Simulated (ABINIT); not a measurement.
# Band structures of KF, KCl, KBr and KI

KF, KCl, KBr and KI in one structure type (Fm3̄m), each computed with PBE in ABINIT. They differ in one element alone, F, Cl, Br and I, which stand in one column of the periodic table. Each panel has its zero at its own valence-band top.

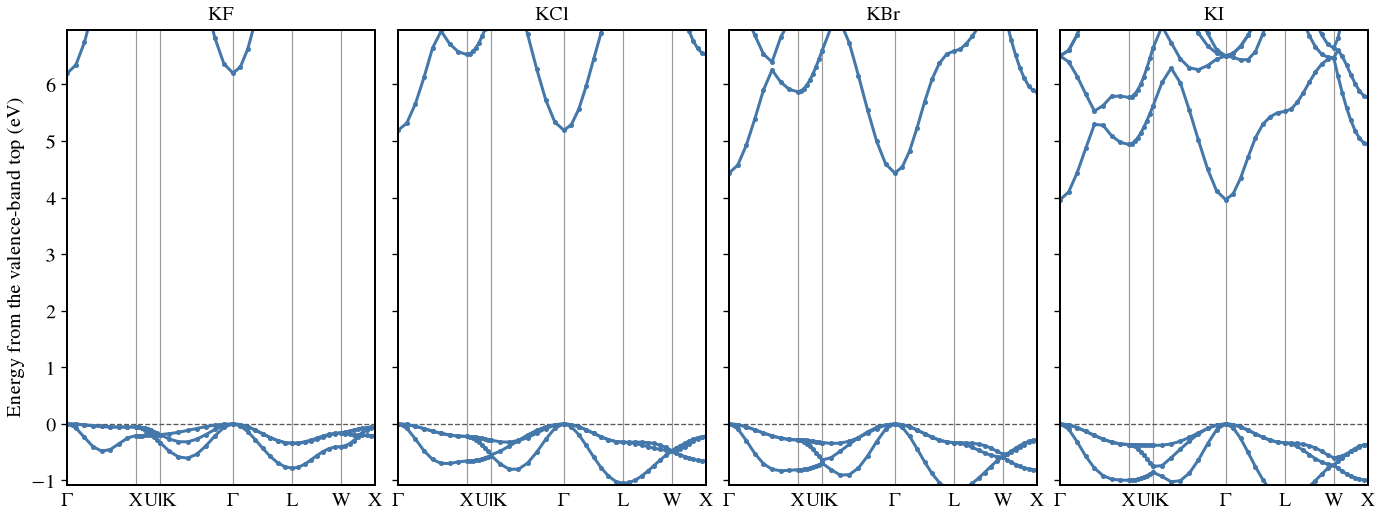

```
compound  a (Å)  gap on the path (eV)    kind  valence top  conduction bottom
      KF   5.34                  6.20  direct            Γ                  Γ
     KCl   6.29                  5.19  direct            Γ                  Γ
     KBr   6.60                  4.44  direct            Γ                  Γ
      KI   7.07                  3.96  direct            Γ                  Γ
```

From KF to KI the gap falls at each step, from 6.20 to 3.96 eV. All four gaps are direct on this path. Spin–orbit coupling is left out, which matters most for the heaviest of them.

Wall times in the study that this comes from, which may hold more runs than are used here (ABINIT, PBE, 2 atoms), on shared hosts:

| run | formula | k-mesh | cutoff | hardware | wall time |
| --- | --- | --- | --- | --- | --- |
| SCF | KF | 6×6×6 | 36 Ha | 8 MPI ranks of Arm Neoverse V2 | 4.7 s |
| bands | KF | – | 36 Ha | 8 MPI ranks of Arm Neoverse V2 | 6.2 s |
| SCF | KCl | 6×6×6 | 33 Ha | 4 MPI ranks of Arm Neoverse V1 | 11 s |
| bands | KCl | – | 33 Ha | 4 MPI ranks of Arm Neoverse V1 | 21 s |
| SCF | KBr | 6×6×6 | 33 Ha | 4 MPI ranks of Arm Neoverse V2 | 9 s |
| bands | KBr | – | 33 Ha | 4 MPI ranks of Arm Neoverse V2 | 19 s |
| SCF | KI | 6×6×6 | 33 Ha | 4 MPI ranks of Arm Neoverse N1 | 19 s |
| bands | KI | – | 33 Ha | 4 MPI ranks of Arm Neoverse N1 | 39 s |

Each time is that of one step. Some steps read the files of earlier runs, which need not all be listed here.
